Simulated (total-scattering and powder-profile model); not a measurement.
# Reading a structure type from G(r)

The pair distribution function below belongs to a cubic compound of mercury and selenium in the ratio 1 : 1. It was computed for X-rays, with data up to Q = 25 Å⁻¹. What is the structure, and how long is the edge of its cell?

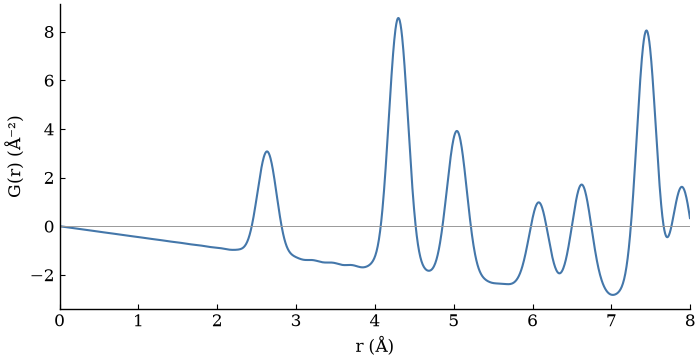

**Solution.** The first three peaks stand at 2.63 Å, 4.30 Å and 5.04 Å, in the ratio 1 : 1.63 : 1.92. For a compound AB the common cubic types give 1 : √2 : √3 (rock salt), 1 : 1.63 : 1.91 (zinc blende) and 1 : 1.15 : 1.63 (caesium chloride), so this is zinc blende. The edge is a = 4r₁/√3 = 6.07 Å; the structure of HgSe used for the curve has 6.078 Å.
